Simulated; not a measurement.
# Cu₂O: from ε₂ to the dielectric constant ε∞

Cuprite (Cu₂O), cubic, space group Pn3̄m (No. 224), with a = 4.223 Å. The run used PBEsol, from independent transitions between the bands, on a mesh of 6 × 6 × 6 k-points with the bands interpolated in between, with Gaussian lines of 0.17 eV full width.

All transitions between bands add to the electrons' share of the dielectric constant, ε∞, each weighted by the inverse of its energy.

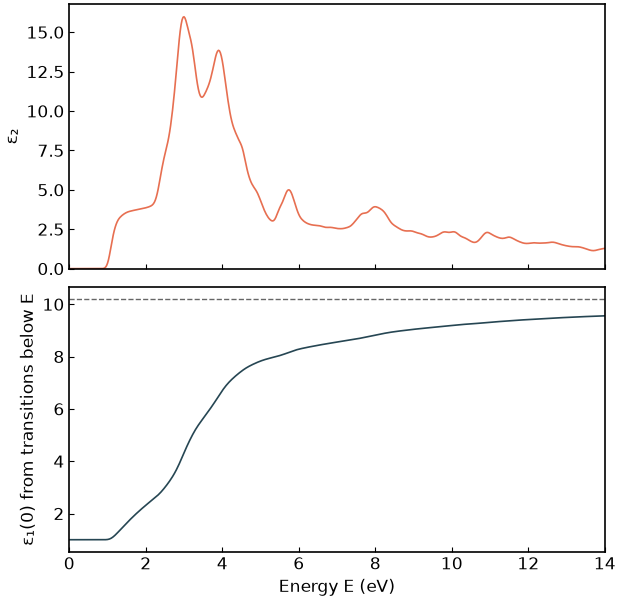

The lower curve adds up the transitions by ε₁(0) = 1 + (2/π) ∫ ε₂(E)/E dE, from zero to the energy on the axis. The dashed line marks where the run's own curve of ε₁ starts, 10.19. Half of what exceeds 1 is reached at 3.5 eV; transitions above 8 eV add 1.37. The integral ends at 9.56, so a small part comes from transitions beyond the plot. Weighted with E instead of 1/E, the same integral counts electrons: up to 14 eV it comes to 5.1 electrons for each Cu₂O.

Local fields, left out here, as a rule lower ε∞. Excitons are missing, so measured absorption is stronger near its onset. Since PBEsol tends to underestimate gaps, a measured ε∞ is probably lower.

Values given without a source come from calculations.

The run (SCF, optical response and bands, PBEsol, Cu2O, 6 atoms, k-mesh 5×5×5, cutoff 420 eV, dense mesh 6×6×6) took 22 s on 4 threads of Arm Neoverse V2, shared host.
